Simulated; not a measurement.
Geometry relaxation, with input and output: W3S

System: W3S (slab, 4 atoms in the cell).
Method: DFT PBE, scalar-relativistic, plane waves, PAW, no spin polarisation.

The structure derives from an entry of the Crystallography Open Database. The input holds or restrains some coordinates. Forces given for the steps count only the free coordinates.

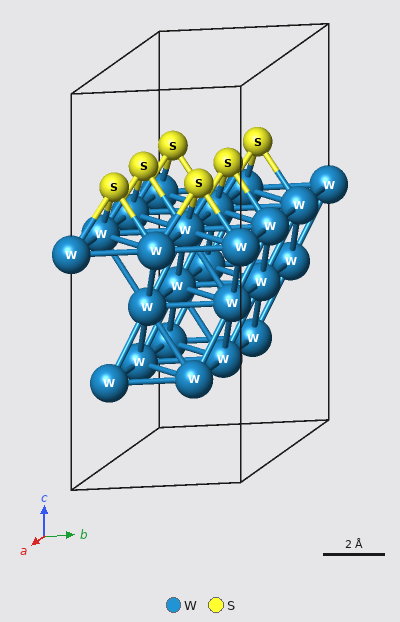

Fig. 1: The starting structure (ball-and-stick view of the 3 × 2 repeat of the cell, with the vacuum cut short, seen slightly off an axis). An atom can appear more than once, as a periodic image.

## Input
```yaml
crystal:
  lattice:
    - [2.8545944806, 0.0, 0.0]
    - [-1.4272972403, 2.4721513377, 0.0]
    - [0.0, 0.0, 20.1971108355]
  atoms:
    - { symbol: W, position: [0.6666666667, 0.3333333333, 0.1980481284] }
    - { symbol: W, position: [0.3333333333, 0.6666666667, 0.3143337982] }
    - { symbol: W, position: [0.0, 0.0, 0.4306116309] }
    - { symbol: S, position: [0.5, 0.3333333333, 0.5256444236] }
basis:
  ecutwfc: 420
kpoints:
  mp_grid: { grid: [9, 9, 1] }
hamiltonian:
  xc: pbe
scf:
  occupations: { method: gaussian, width: 0.1 }
output:
  forces: true
  eigenvalues: true
relax:
  adjacent_minimum: "off"
  f_tol: 0.025
  max_steps: 16
  constraints: [{ sites: [0, 1, 2] }, { sites: [3], fix: xy }]
efield:
  axis: 3
  dipole_correction: true
  ramp_width: 0.04
```

Machine: 1 thread of Intel Xeon @ 2.90GHz (Ice Lake), 32 GiB of memory available, shared host.

Launched with:
```bash
dft run input.yaml --threads 1 --pin off --max-ram 3072MiB --backend cpu --events-out ev --progress --plain --runs-dir out
```

## The program's output
```
Engine: dft, x86_64-unknown-linux-gnu
Pseudopotentials: kind: paw
Pseudopotential: W, paw, valence charge 14, recommended cutoff 420 eV (normal), W.paw
Pseudopotential: S, paw, valence charge 6, recommended cutoff 420 eV (normal), S.paw
Functional definition: PBE
  parameter kappa = 0.804
  parameter beta = 0.06672455060314922
  exchange = pbe_x(kappa = kappa, mu = beta*pi^2/3)
  correlation = pbe_c(beta = beta)
Crystal: 4 atoms, lattice volume = 142.531 Å³
Basis set: ecut = 420 eV, 2791 PW (Γ), exchange–correlation on 40×40×270 points (8 copies of the dense FFT grid, shifted against one another)
Bands: 29, of which v1, the nominal top of the filled ones, is band 24 counted from 1 (23 counted from 0)
Symmetry: 1 space group operations
Space group: P1 (ITA 1), of the structure as read, at distance tolerance 5.2e-5 Å
k-points: 41 of 81 (time reversal used)
Non-local potential: W, projectors of the file, l = 0: 3, l = 1: 2, l = 2: 2, l = 3: 1
Non-local potential: S, projectors of the file, l = 0: 2, l = 1: 2, l = 2: 2
PAW form: soft (Blöchl's): semilocal exchange-correlation on the pseudo side does not see the compensation charge
PAW one-centre angular grid: W, 590 points (default); XC on 64 Gauss nodes
PAW one-centre angular grid: S, 110 points (default); XC on 64 Gauss nodes
Initial density: superposition of atomic densities (neutral atoms: chi_scale 0, normalization atom), corrected by the library's trained network
Initial wavefunctions: pseudopotential atomic-orbital guess
Functional: x = pbe(κ = 0.804, μ = 0.2195149727645171), c = pbe(β = 0.06672455060314922)
SCF iter   1: F=—  HF=-32053.995768 eV  |F-HF|=—  |Δ(HF+E_count)|=         —  Δρ=7.94e-3  dr2=1.36e0  ethr=1.77e-3  p=0.024 e·Å  D=3.05e-2 V/Å  ΔV_dip=-0.62 eV  dr2_dipole=6.85e-1  V_vac-E_F(+/−)=4.58/5.20 eV  ⟨swp⟩=7.3  Hψ=6083  notcnv=0
efield: sawtooth ramp at fractional position 0.8418 (placed from the atoms, in the widest stretch of the axis that holds none; the zero of the levels goes with the place), width 0.0400; the density the first Hamiltonian is built on has a dipole p = 0.024 e·Å; the dipole correction subtracts the counter field D = 3.05e-2 V/Å, which shifts the + side's vacuum level by -0.62 eV against the − side's; the planar-averaged density in the ramp window peaks in size at 1.1e-4 e/Å³
preconditioner: auto → LDOS  [metal: Δε(μ)=0.001 eV  Ē_g=5.486 eV  σ=0.100 eV  W_gap=0.01  n_scr=14 (ndim 8)  ℏωp=15.2 eV  f_vac=0.491  D(μ)=5.61/eV (n_scr^D=46)  β→1.0]
SCF iter   2: F=—  HF=-32053.970153 eV  |F-HF|=—  |Δ(HF+E_count)|=   2.56e-2  Δρ=2.44e-3  dr2=4.84e-2  ethr=1.77e-3  p=0.025 e·Å  D=3.20e-2 V/Å  ΔV_dip=-0.65 eV  dr2_dipole=1.33e-2  V_vac-E_F(+/−)=4.55/5.19 eV  ⟨swp⟩=1.0  Hψ=1519  notcnv=0
SCF iter   3: F=—  HF=-32053.968811 eV  |F-HF|=—  |Δ(HF+E_count)|=   1.34e-3  Δρ=1.51e-3  dr2=2.11e-2  ethr=1.01e-4  p=0.022 e·Å  D=2.74e-2 V/Å  ΔV_dip=-0.55 eV  dr2_dipole=7.41e-3  V_vac-E_F(+/−)=4.65/5.20 eV  ⟨swp⟩=2.2  Hψ=2035  notcnv=0  defer=6
SCF iter   4: F=—  HF=-32053.966856 eV  |F-HF|=—  |Δ(HF+E_count)|=   1.96e-3  Δρ=3.20e-4  dr2=6.23e-4  ethr=4.40e-5  p=0.023 e·Å  D=2.94e-2 V/Å  ΔV_dip=-0.59 eV  dr2_dipole=5.15e-5  V_vac-E_F(+/−)=4.60/5.20 eV  ⟨swp⟩=2.1  Hψ=1618  notcnv=0  defer=6
SCF iter   5: F=—  HF=-32053.966884 eV  |F-HF|=—  |Δ(HF+E_count)|=   2.83e-5  Δρ=9.77e-5  dr2=2.86e-5  ethr=1.30e-6  p=0.023 e·Å  D=2.90e-2 V/Å  ΔV_dip=-0.59 eV  dr2_dipole=1.31e-6  V_vac-E_F(+/−)=4.61/5.20 eV  ⟨swp⟩=2.5  Hψ=1815  notcnv=0  defer=5
SCF iter   6: F=-32053.966894 eV  HF=-32053.966893 eV  |F-HF|=8.28e-7  |Δ(HF+E_count)|=   9.37e-6  Δρ=2.94e-5  dr2=1.56e-6  ethr=3.26e-8  p=0.023 e·Å  D=2.92e-2 V/Å  ΔV_dip=-0.59 eV  dr2_dipole=3.48e-8  V_vac-E_F(+/−)=4.61/5.20 eV  ⟨swp⟩=10.3  Hψ=6136  notcnv=0
SCF 1 converged in 6 iterations: F = -32053.966894 eV  dr2 = 1.56e-6
  greatest PAW one-centre occupation: 1.000 electrons in one spin orbital (limit 2), on the W atom at site 0 (counted from 0), in its partial waves of l = 0
relax step   1: F+E_penalty+E_count = -32053.96689427 eV  Δ(F+E_penalty+E_count) = +0.000e0 eV  max|allowed force component| = 9.305e-1 eV/Å  Δτ_max = 0.0000 Å  (6 SCF iters, dr2 threshold 1.56e-5 eV, accepted)
Initial density: handed on by an earlier stage of this run
Initial wavefunctions: those handed on with the density
iter 1 solved again at ethr=9.75e-5 eV; its pass at ethr=3.10e-3 eV (dr2=4.68e-2 eV) is discarded
SCF iter   1: F=—  HF=-32054.013317 eV  |F-HF|=—  |Δ(HF+E_count)|=         —  Δρ=3.35e-3  dr2=4.38e-2  ethr=9.75e-5  p=0.023 e·Å  D=2.92e-2 V/Å  ΔV_dip=-0.59 eV  dr2_dipole=1.97e-2  V_vac-E_F(+/−)=4.58/5.17 eV  ⟨swp⟩=2.0  Hψ=4327  notcnv=0  defer=6
efield: sawtooth ramp at fractional position 0.8418 (handed on by an earlier solve), width 0.0400; the density the first Hamiltonian is built on has a dipole p = 0.023 e·Å; the dipole correction subtracts the counter field D = 2.92e-2 V/Å, which shifts the + side's vacuum level by -0.59 eV against the − side's; the planar-averaged density in the ramp window peaks in size at 8.0e-6 e/Å³
preconditioner: auto → LDOS  [metal: Δε(μ)=0.053 eV  Ē_g=5.556 eV  σ=0.100 eV  W_gap=0.29  n_scr=14 (ndim 8)  ℏωp=15.2 eV  f_vac=0.495  D(μ)=3.74/eV (n_scr^D=14)  β→1.0]
SCF iter   2: F=—  HF=-32054.010027 eV  |F-HF|=—  |Δ(HF+E_count)|=   3.29e-3  Δρ=1.86e-3  dr2=2.45e-2  ethr=9.13e-5  p=0.028 e·Å  D=3.56e-2 V/Å  ΔV_dip=-0.72 eV  dr2_dipole=5.32e-3  V_vac-E_F(+/−)=4.49/5.21 eV  ⟨swp⟩=2.0  Hψ=1797  notcnv=0  defer=6
SCF iter   3: F=—  HF=-32054.007753 eV  |F-HF|=—  |Δ(HF+E_count)|=   2.27e-3  Δρ=6.25e-4  dr2=1.72e-3  ethr=5.11e-5  p=0.026 e·Å  D=3.30e-2 V/Å  ΔV_dip=-0.67 eV  dr2_dipole=3.36e-5  V_vac-E_F(+/−)=4.55/5.21 eV  ⟨swp⟩=2.0  Hψ=1665  notcnv=0  defer=6
SCF iter   4: F=—  HF=-32054.007384 eV  |F-HF|=—  |Δ(HF+E_count)|=   3.69e-4  Δρ=1.27e-4  dr2=6.67e-5  ethr=3.59e-6  p=0.027 e·Å  D=3.43e-2 V/Å  ΔV_dip=-0.69 eV  dr2_dipole=1.90e-5  V_vac-E_F(+/−)=4.53/5.22 eV  ⟨swp⟩=2.9  Hψ=2001  notcnv=0  defer=6
SCF iter   5: F=-32054.007372 eV  HF=-32054.007378 eV  |F-HF|=5.98e-6  |Δ(HF+E_count)|=   5.63e-6  Δρ=4.43e-5  dr2=7.04e-6  ethr=1.13e-7  p=0.027 e·Å  D=3.46e-2 V/Å  ΔV_dip=-0.70 eV  dr2_dipole=3.48e-6  V_vac-E_F(+/−)=4.52/5.22 eV  ⟨swp⟩=10.4  Hψ=6183  notcnv=0
SCF 2 converged in 5 iterations: F = -32054.007372 eV  dr2 = 7.04e-6
relax step   2: F+E_penalty+E_count = -32054.00737246 eV  Δ(F+E_penalty+E_count) = -4.048e-2 eV  max|allowed force component| = 1.464e-1 eV/Å  Δτ_max = 0.0721 Å  (5 SCF iters, dr2 threshold 5.41e-5 eV, accepted)
SCF iter   1: F=—  HF=-32054.008367 eV  |F-HF|=—  |Δ(HF+E_count)|=         —  Δρ=6.04e-4  dr2=1.42e-3  ethr=2.68e-5  p=0.027 e·Å  D=3.46e-2 V/Å  ΔV_dip=-0.70 eV  dr2_dipole=5.85e-4  V_vac-E_F(+/−)=4.52/5.22 eV  ⟨swp⟩=2.0  Hψ=2452  notcnv=0  defer=4
efield: sawtooth ramp at fractional position 0.8418 (handed on by an earlier solve), width 0.0400; the density the first Hamiltonian is built on has a dipole p = 0.027 e·Å; the dipole correction subtracts the counter field D = 3.46e-2 V/Å, which shifts the + side's vacuum level by -0.70 eV against the − side's; the planar-averaged density in the ramp window peaks in size at 7.9e-6 e/Å³
preconditioner: auto → LDOS  [metal: Δε(μ)=0.050 eV  Ē_g=5.576 eV  σ=0.100 eV  W_gap=0.28  n_scr=14 (ndim 8)  ℏωp=15.2 eV  f_vac=0.495  D(μ)=3.94/eV (n_scr^D=14)  β→1.0]
SCF iter   2: F=—  HF=-32054.008237 eV  |F-HF|=—  |Δ(HF+E_count)|=   1.31e-4  Δρ=3.50e-4  dr2=8.45e-4  ethr=2.95e-6  p=0.028 e·Å  D=3.59e-2 V/Å  ΔV_dip=-0.73 eV  dr2_dipole=1.95e-4  V_vac-E_F(+/−)=4.50/5.23 eV  ⟨swp⟩=2.5  Hψ=2216  notcnv=0  defer=4
SCF iter   3: F=—  HF=-32054.008164 eV  |F-HF|=—  |Δ(HF+E_count)|=   7.22e-5  Δρ=1.16e-4  dr2=5.84e-5  ethr=1.76e-6  p=0.028 e·Å  D=3.55e-2 V/Å  ΔV_dip=-0.72 eV  dr2_dipole=2.80e-6  V_vac-E_F(+/−)=4.51/5.23 eV  ⟨swp⟩=2.0  Hψ=1692  notcnv=0  defer=4
SCF iter   4: F=—  HF=-32054.008153 eV  |F-HF|=—  |Δ(HF+E_count)|=   1.19e-5  Δρ=2.54e-5  dr2=2.86e-6  ethr=1.22e-7  p=0.028 e·Å  D=3.57e-2 V/Å  ΔV_dip=-0.72 eV  dr2_dipole=1.06e-6  V_vac-E_F(+/−)=4.51/5.23 eV  ⟨swp⟩=2.6  Hψ=1901  notcnv=0  defer=4
SCF iter   5: F=-32054.008152 eV  HF=-32054.008153 eV  |F-HF|=1.86e-7  |Δ(HF+E_count)|=   1.50e-8  Δρ=8.86e-6  dr2=2.88e-7  ethr=2.79e-9  p=0.028 e·Å  D=3.58e-2 V/Å  ΔV_dip=-0.72 eV  dr2_dipole=1.74e-7  V_vac-E_F(+/−)=4.51/5.23 eV  ⟨swp⟩=9.2  Hψ=5961  notcnv=0
SCF 3 converged in 5 iterations: F = -32054.008152 eV  dr2 = 2.88e-7
relax step   3: F+E_penalty+E_count = -32054.00815235 eV  Δ(F+E_penalty+E_count) = -7.799e-4 eV  max|allowed force component| = 2.136e-2 eV/Å  Δτ_max = 0.0124 Å  (5 SCF iters, dr2 threshold 1.34e-6 eV, accepted)
iter 1 solved again at ethr=5.90e-10 eV; its pass at ethr=3.10e-3 eV (dr2=2.83e-7 eV) is discarded
SCF iter   1: F=—  HF=-32054.008151 eV  |F-HF|=—  |Δ(HF+E_count)|=         —  Δρ=8.90e-6  dr2=2.83e-7  ethr=5.90e-10  p=0.028 e·Å  D=3.58e-2 V/Å  ΔV_dip=-0.72 eV  dr2_dipole=1.68e-7  V_vac-E_F(+/−)=4.51/5.23 eV  ⟨swp⟩=1.0  Hψ=3363  notcnv=0
efield: sawtooth ramp at fractional position 0.8418 (handed on by an earlier solve), width 0.0400; the density the first Hamiltonian is built on has a dipole p = 0.028 e·Å; the dipole correction subtracts the counter field D = 3.58e-2 V/Å, which shifts the + side's vacuum level by -0.72 eV against the − side's; the planar-averaged density in the ramp window peaks in size at 7.9e-6 e/Å³
preconditioner: auto → LDOS  [metal: Δε(μ)=0.049 eV  Ē_g=5.576 eV  σ=0.100 eV  W_gap=0.27  n_scr=14 (ndim 8)  ℏωp=15.2 eV  f_vac=0.495  D(μ)=4.00/eV (n_scr^D=14)  β→1.0]
SCF iter   2: F=-32054.008153 eV  HF=-32054.008153 eV  |F-HF|=7.78e-8  |Δ(HF+E_count)|=   1.71e-6  Δρ=3.98e-6  dr2=9.19e-8  ethr=2.08e-10  p=0.028 e·Å  D=3.59e-2 V/Å  ΔV_dip=-0.72 eV  dr2_dipole=4.38e-8  V_vac-E_F(+/−)=4.51/5.23 eV  ⟨swp⟩=4.0  Hψ=5216  notcnv=0
SCF 4 converged in 2 iterations: F = -32054.008153 eV  dr2 = 9.19e-8
relax step   4: F+E_penalty+E_count = -32054.00815254 eV  Δ(F+E_penalty+E_count) = -1.908e-7 eV  max|allowed force component| = 2.165e-2 eV/Å  Δτ_max = 0.0000 Å  (2 SCF iters, accepted)
```

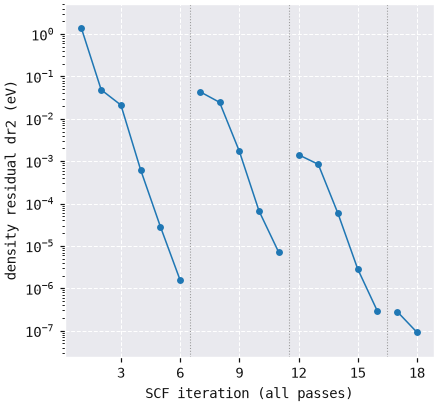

Fig. 2: Convergence of the self-consistent field: density residual dr2 against the SCF iteration. The dotted lines part the SCF passes of the relaxation: geometry steps, rejected trials and re-solves on a re-selected basis. The passes take 6, 5, 5 and 2 iterations.

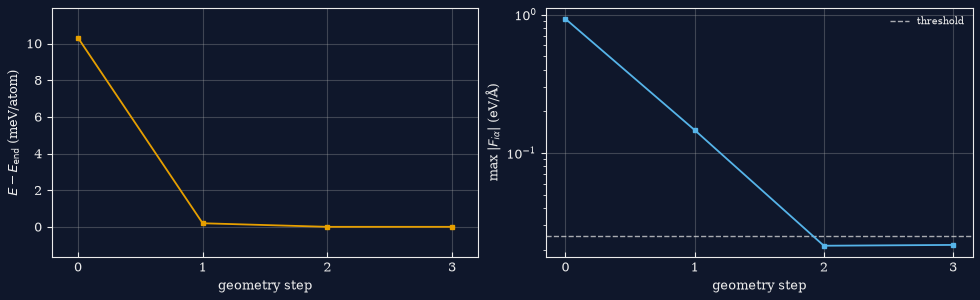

Fig. 3: Progress of the restrained relaxation, step by step (the first geometry is step 0 here and step 1 in the log).

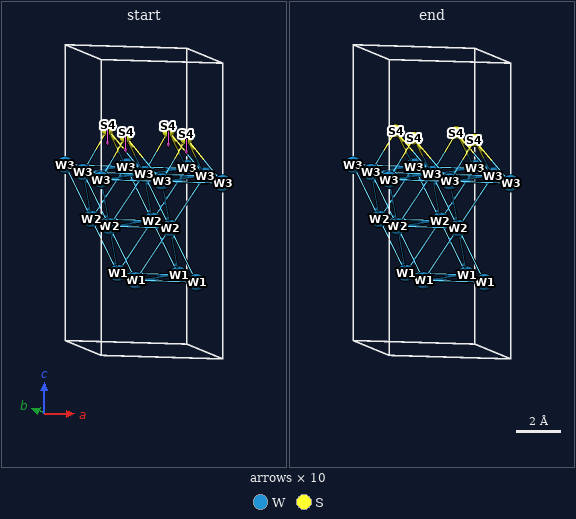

Fig. 4: Before (left) and after (right) the restrained relaxation, at one scale (ball-and-stick view of the 2 × 2 repeat of the cell, with the vacuum cut short, seen slightly off an axis). The pink arrows give the displacements, magnified 10 times. S4 moves most: 0.084 Å. W stays in place. The cell doesn't change. Distances before and after: W3–S4 2.295 → 2.225 Å. Among the angles that change: W3–S4–W3 71.5° → 73.8°. Over 3 geometry steps the energy falls by 10.3 meV per atom. The largest force component goes from 0.93 to 0.022 eV/Å. (Atoms are counted from 1 in the order of the input.)

```
SCF converged after 2 iterations
Free energy (F): -32054.008153 eV
Harris-Foulkes:  -32054.008153 eV  (|F-HF|=7.78e-8)
Internal energy: -32053.988159 eV  (E = F + TS)
E sigma→0 (E₀):  -32053.998156 eV
Entropy (-TS):   -0.019993 eV (-4.998 meV/atom)
Fermi energy:    5.900261 eV
Dipole field:    D = 0.036208 V/Å  (p = 0.028520 e·Å, saw-weighted, corrected)
Work function:   Φ+ = 4.5069 eV   Φ− = 5.2382 eV
Levels:          The Fermi level and band energies are counted from a zero that moves with the ramp; work functions are not
--- Per-component energies (eV) ---
  E_band       = -941.856514
  E_kinetic    = 1453.876892
  E_local      = -38356.308547  (includes V_loc(G=0)·N_el)
  E_nonlocal   = 32.081823
  E_hartree    = 18554.049193
  E_xc         = -895.448830
  E_vxc        = -800.572194  (∫ρ·V_xc dr)
  E_paw        = -26287.752245  (= ΣΔE_a)
  E_vpaw       = -379.807084  (= ΣTr[D̂ρ^β])
  E_aug_tail   = -0.000166  (compensation charges beyond the density's cutoff)
  E_efield     = 0.000516  (sawtooth field / dipole correction)
  E_vefield    = 0.760072  (∫n·V_field dr)
  E_ewald      = 13445.513205
  E_smearing   = -0.019993  (= −TS)
  E_closure    = 0.000000  (closes the sum)
  Σ components = -32054.008153   (vs F -32054.008153, Δ=0.00e0)
--- Forces (eV/Å), atoms counted from 1 ---
  atom   1  W     -0.03293450    -0.00166024    -0.24732461
  atom   2  W     -0.22369631     0.03770762    -0.04626048
  atom   3  W     -2.03319961    -0.77510153     0.27190849
  atom   4  S      2.28982091     0.73905645     0.02165314
  max |Σ_I F_I| component: 2.35e-5 eV/Å
--- Band table (eV; the first three rows and the last of 41) ---
  k-point 0: bands = ["-68.1888", "-67.8781", "-67.8015", "-32.7673", "-32.3572", "-32.0462", "-32.0130", "-31.8653", "-31.6633", "-31.6509", "-31.5033", "-31.5018", "-10.0648", "-2.5890", "-1.3517", "0.0466", "2.0838", "4.0858", "4.3715", "4.6542", "4.7847", "5.1604", "5.3334", "5.8054", "5.8211", "6.0203", "6.2111", "7.3827", "8.2168"]
  k-point 1: bands = ["-68.1803", "-67.8693", "-67.7943", "-32.7386", "-32.3501", "-32.1287", "-32.0675", "-31.8754", "-31.7540", "-31.6766", "-31.6009", "-31.5242", "-9.8349", "-2.1484", "-0.9422", "0.5033", "2.1050", "3.4624", "3.9297", "4.5332", "4.9250", "5.0510", "5.3580", "5.6322", "5.8223", "6.0476", "6.2364", "7.3487", "7.4597"]
  k-point 2: bands = ["-68.1586", "-67.8469", "-67.7762", "-32.6702", "-32.4334", "-32.3012", "-32.1338", "-32.0190", "-31.8992", "-31.7987", "-31.7401", "-31.5801", "-9.1867", "-1.0316", "-0.0385", "1.2040", "1.7892", "2.6847", "3.0503", "3.9080", "4.3424", "4.7438", "5.3473", "5.7804", "6.2348", "6.4997", "6.7263", "7.1607", "7.4984"]
  k-point 40: bands = ["-68.1212", "-67.8083", "-67.7455", "-32.8538", "-32.5971", "-32.3928", "-32.2986", "-32.2571", "-32.0739", "-31.9227", "-31.8705", "-31.7246", "-7.6829", "-1.1125", "0.8663", "1.1316", "1.7032", "2.0324", "2.5507", "3.0830", "3.9802", "4.6426", "5.0539", "5.7692", "6.2030", "7.2935", "8.1060", "8.3649", "9.1038"]
--- Relaxed structure (4 steps of the walk, 4 accepted, 0 SCFs on fresh bases) ---
  F+E_penalty+E_count = -32054.00815254 eV   max|allowed force component| = 2.165e-2 eV/Å
  atoms:
    - { symbol: W, position: [0.6666666667000001, 0.33333333330000003, 0.1980481284] }
    - { symbol: W, position: [0.33333333330000003, 0.6666666667000001, 0.31433379820000007] }
    - { symbol: W, position: [0.0, 0.0, 0.43061163090000004] }
    - { symbol: S, position: [0.5, 0.33333333330000003, 0.5214615929024832] }
```

## Trajectory as extended XYZ (Å, eV, eV/Å), 4 frames, from step=1 to step=4
```
4
Lattice="2.8546 0.0000 0.0000 -1.4273 2.4722 0.0000 0.0000 0.0000 20.1971" Properties=species:S:1:pos:R:3:forces:R:3 step=1 energy=-32053.96689
W     1.4273    0.8240    4.0000   -0.0184   0.0030  -0.2060
W     0.0000    1.6481    6.3486   -0.1877   0.0224   0.0034
W     0.0000    0.0000    8.6971   -1.4352  -0.5279   1.1329
S     0.9515    0.8240   10.6165    1.6412   0.5024  -0.9305
4
Lattice="2.8546 0.0000 0.0000 -1.4273 2.4722 0.0000 0.0000 0.0000 20.1971" Properties=species:S:1:pos:R:3:forces:R:3 step=2 energy=-32054.00737
W     1.4273    0.8240    4.0000   -0.0318  -0.0007  -0.2419
W     0.0000    1.6481    6.3486   -0.2186   0.0356  -0.0353
W     0.0000    0.0000    8.6971   -1.9384  -0.7321   0.4238
S     0.9515    0.8240   10.5444    2.1888   0.6972  -0.1464
4
Lattice="2.8546 0.0000 0.0000 -1.4273 2.4722 0.0000 0.0000 0.0000 20.1971" Properties=species:S:1:pos:R:3:forces:R:3 step=3 energy=-32054.00815
W     1.4273    0.8240    4.0000   -0.0329  -0.0017  -0.2472
W     0.0000    1.6481    6.3486   -0.2237   0.0377  -0.0463
W     0.0000    0.0000    8.6971   -2.0332  -0.7751   0.2723
S     0.9515    0.8240   10.5320    2.2898   0.7390   0.0214
4
Lattice="2.8546 0.0000 0.0000 -1.4273 2.4722 0.0000 0.0000 0.0000 20.1971" Properties=species:S:1:pos:R:3:forces:R:3 step=4 energy=-32054.00815
W     1.4273    0.8240    4.0000   -0.0329  -0.0017  -0.2473
W     0.0000    1.6481    6.3486   -0.2237   0.0377  -0.0463
W     0.0000    0.0000    8.6971   -2.0332  -0.7751   0.2719
S     0.9515    0.8240   10.5320    2.2898   0.7391   0.0217
```

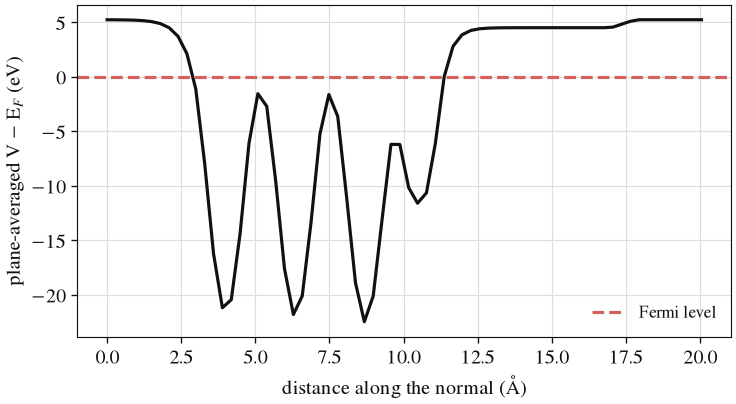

Fig. 5: Plane average of the electrostatic potential energy of an electron across the cell, from the Fermi level. The vacuum level lies 4.51 eV above the Fermi level on the upper side and 5.24 eV on the lower.

## Results in brief

- outcome: converged under the restraints of the input
- electrons treated: 48
- free energy: −32054.0082 eV
- work function, top face: 4.51 eV
- work function, bottom face: 5.24 eV
- Fermi energy: 5.900 eV
- gap on the k-point mesh: none (metallic)
- final volume: 142.53 Å³
- work function (upper face): 4.51 eV
- largest force (length of the vector) at the end, held atoms and coordinates included: 2.406 eV/Å
- wall time: 41 s
- peak memory: 0.5 GiB

## Remarks

Spin–orbit coupling is left out, which matters for W.
